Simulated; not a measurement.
**Single-point calculation of C6H10Cl2Ge (charge −3)**

- system: C6H10Cl2Ge, charge −3, multiplicity 2
- method: UKS BLYP-d3bjatm/def2-TZVPP

Some settings of this run were made unusual or wrong on purpose. The geometry comes from this level: PBE0-D4/def2-TZVP. Figures and captions count atoms from 1; the log counts them from 0 in places.

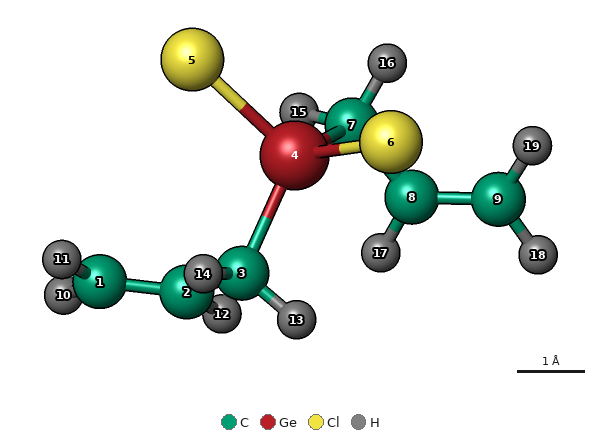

Fig. 1: The structure (ball-and-stick view, seen at a tilt; atoms are numbered from 1 in the order of the input). Sticks mark near contacts. Bond lengths as drawn: Cl–Ge 2.16 Å, C–C 1.33 to 1.49 Å, C–Ge 1.96 Å and C–H 1.08 to 1.09 Å.

**Input**
```yaml
crystal:
  periodic: [false, false, false]
  atoms:
    - {symbol: C, position_ang: [-2.845374, -0.230885, -1.402983]}
    - {symbol: C, position_ang: [-1.687595, -0.716633, -0.972572]}
    - {symbol: C, position_ang: [-1.334833, -0.940220, 0.454327]}
    - {symbol: Ge, position_ang: [-0.299457, 0.568195, 1.149247]}
    - {symbol: Cl, position_ang: [-1.651377, 2.221789, 1.449420]}
    - {symbol: Cl, position_ang: [0.469884, 0.025958, 3.089981]}
    - {symbol: C, position_ang: [1.200399, 1.190205, 0.056616]}
    - {symbol: C, position_ang: [2.035907, 0.041553, -0.382689]}
    - {symbol: C, position_ang: [3.149893, -0.361781, 0.215671]}
    - {symbol: H, position_ang: [-3.030253, -0.070072, -2.458064]}
    - {symbol: H, position_ang: [-3.645747, 0.022457, -0.715272]}
    - {symbol: H, position_ang: [-0.913562, -0.949253, -1.701135]}
    - {symbol: H, position_ang: [-0.718391, -1.830945, 0.596254]}
    - {symbol: H, position_ang: [-2.217638, -1.022606, 1.090866]}
    - {symbol: H, position_ang: [0.766308, 1.735291, -0.784807]}
    - {symbol: H, position_ang: [1.757935, 1.894022, 0.677182]}
    - {symbol: H, position_ang: [1.673855, -0.513839, -1.245545]}
    - {symbol: H, position_ang: [3.700413, -1.222961, -0.142878]}
    - {symbol: H, position_ang: [3.547933, 0.155125, 1.082881]}
basis:
  gaussian: {orbitals: def2-TZVPP}
total_charge: -3
magnetization: {spin_polarized: true, initial_magnetization: 1}
hamiltonian: {xc: {name: BLYP}, dispersion: d3bjatm, pseudopotentials: {relativity: none}}
output: {forces: true}
```

Machine: 4 CPU threads, shared host.

Launch command:
```bash
dft run in.yaml --threads 4 --pin off --events-out ev --progress --plain --max-ram 46080MiB --backend cuda --devices 0, --max-vram 37GiB
```

**Log**
```
Functional definition: BLYP
  name "BLYP"
  cite "Becke, Phys. Rev. A 38, 3098 (1988) doi:10.1103/PhysRevA.38.3098"
  cite "Lee, Yang & Parr, Phys. Rev. B 37, 785 (1988) doi:10.1103/PhysRevB.37.785"
  parameter beta = 0.0042
  parameter a = 0.04918
  parameter b = 0.132
  parameter c = 0.2533
  parameter d = 0.349
  exchange = b88_x(beta = beta)
  correlation = lyp_c(a = a, b = b, c = c, d = d)
2616 factors; their error is unknown
mean field evaluation 1: about -87903.1399 eV, gradient 8.0e1 eV
mean field evaluation 2: about -87459.1048 eV, gradient 2.6e2 eV
mean field evaluation 4: about -87917.4786 eV, gradient 5.3e1 eV
mean field evaluation 8: about -87937.0820 eV, gradient 3.5e0 eV
mean field evaluation 16: about -87937.1891 eV, gradient 1.2e-1 eV
mean field evaluation 32: about -87937.1219 eV, gradient 3.3e-3 eV
mean field evaluation 64: about -87935.6914 eV, gradient 7.1e0 eV
mean field evaluation 96: about -87937.0409 eV, gradient 8.9e-1 eV
mean field evaluation 128: about -87936.9265 eV, gradient 2.7e0 eV
mean field evaluation 160: about -87935.8005 eV, gradient 7.0e0 eV
mean field evaluation 192: about -87936.3291 eV, gradient 2.7e0 eV
mean field evaluation 224: about -87936.7429 eV, gradient 1.5e0 eV
mean field -87937.12195753 eV, -3231.6296260172 hartree, gradient 3.3e-7 eV, S^2 0.833490; 20 other end points of the search recorded, 0 dependent functions left out
the calculation of the forces begins
reference -87937.12242059 eV, -3231.6296430344 hartree; 58, 57 occupied and 400, 401 virtual orbitals, 2616 factors
Total energy: -87938.41740956 eV, -3231.6772330012 hartree
Atom 0 at    -2.845374    -0.230885    -1.402983 Å, force    -2.775584     1.119661    -0.650184 eV/Å
Atom 1 at    -1.687595    -0.716633    -0.972572 Å, force     2.315186    -1.968865     1.608697 eV/Å
Atom 2 at    -1.334833    -0.940220     0.454327 Å, force    -0.641767    -0.954563    -1.909150 eV/Å
Atom 3 at    -0.299457     0.568195     1.149247 Å, force     0.510601    -0.786606    -1.609279 eV/Å
Atom 4 at    -1.651377     2.221789     1.449420 Å, force    -3.189445     3.955650     0.416795 eV/Å
Atom 5 at     0.469884     0.025958     3.089981 Å, force     1.947853    -1.515708     4.518803 eV/Å
Atom 6 at     1.200399     1.190205     0.056616 Å, force     1.375851    -0.747110    -1.345128 eV/Å
Atom 7 at     2.035907     0.041553    -0.382689 Å, force    -2.412642     1.826699    -1.479941 eV/Å
Atom 8 at     3.149893    -0.361781     0.215671 Å, force     2.500781    -0.647741     1.627496 eV/Å
Atom 9 at    -3.030253    -0.070072    -2.458064 Å, force    -0.184886     0.288544    -0.928455 eV/Å
Atom 10 at    -3.645747     0.022457    -0.715272 Å, force    -0.312034     0.143573     0.091832 eV/Å
Atom 11 at    -0.913562    -0.949253    -1.701135 Å, force     0.283622    -0.103852    -0.166150 eV/Å
Atom 12 at    -0.718391    -1.830945     0.596254 Å, force     0.365158    -0.425474     0.007505 eV/Å
Atom 13 at    -2.217638    -1.022606     1.090866 Å, force    -0.319670    -0.038890     0.355410 eV/Å
Atom 14 at     0.766308     1.735291    -0.784807 Å, force    -0.283158     0.322413    -0.587827 eV/Å
Atom 15 at     1.757935     1.894022     0.677182 Å, force     0.204231     0.405907     0.289644 eV/Å
Atom 16 at     1.673855    -0.513839    -1.245545 Å, force    -0.136828    -0.104770    -0.277757 eV/Å
Atom 17 at     3.700413    -1.222961    -0.142878 Å, force     0.538620    -0.805811    -0.258681 eV/Å
Atom 18 at     3.547933     0.155125     1.082881 Å, force     0.214112     0.036942     0.296368 eV/Å
Dipole moment:    -0.528640     0.783390     1.693407 e Å
```

**Outcome**

- outcome: converged
- total energy: −87938.4174 eV
- mean-field energy: −87937.1224 eV
- dispersion energy: −1.2950 eV
- ⟨S²⟩: 0.833
- SCF solution under orbital rotations: stable
- largest force (length of the vector): 5.149 eV/Å
- wall time: 63 s (CPU time 62 s)
- peak memory: 1.4 GiB

**What went wrong**

This input holds a deliberate fault: charge. The program still converged, but the numbers can't be taken as results for the intended system. ⟨S²⟩ is 0.83 against 0.75 for a pure state: the solution is spin-contaminated.

Hardware used: one NVIDIA H100 GPU, with 4 threads of AMD EPYC 7R13. The machine and GPU were shared with other jobs. The program was a development build.
